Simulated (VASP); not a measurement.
# The band structure of ZnS, by element

Sphalerite (ZnS) (space group F4̄3m, No. 216), with a = 5.409 Å. Computed with TB-mBJ in VASP (a plane-wave cutoff of 350 eV and 8 × 8 × 8 k-points). The size of the dots shows how much of each state lies on each element, as shares of the weight projected on atoms.

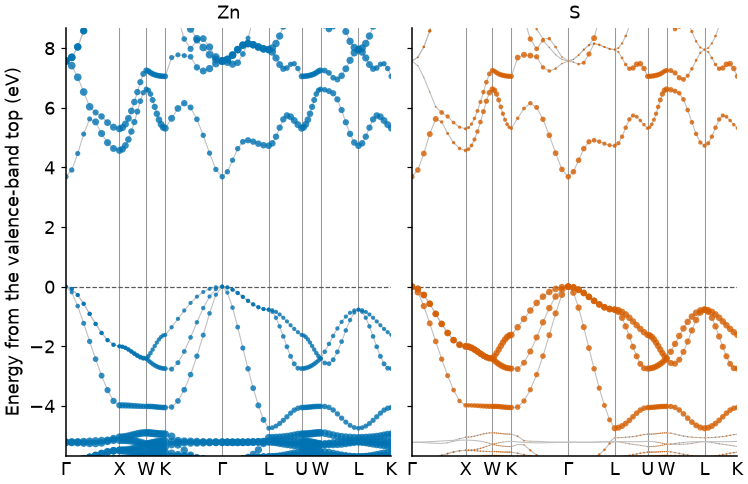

At the valence-band top, at Γ, 73 % of the weight lies on S and 27 % on Zn. At the conduction-band bottom, at Γ, 50 % of the weight lies on Zn and 50 % on S. Both band edges lie at Γ on this path. The gap is 3.68 eV and direct on this path, to within 0.01 eV.

Cost of the run (VASP, SCF and bands, TB-mBJ, ZnS, 2 atoms, k-mesh 8×8×8, cutoff 350 eV): 15 s of wall time on 4 MPI ranks of Intel Xeon 6975P-C (Granite Rapids), shared host.
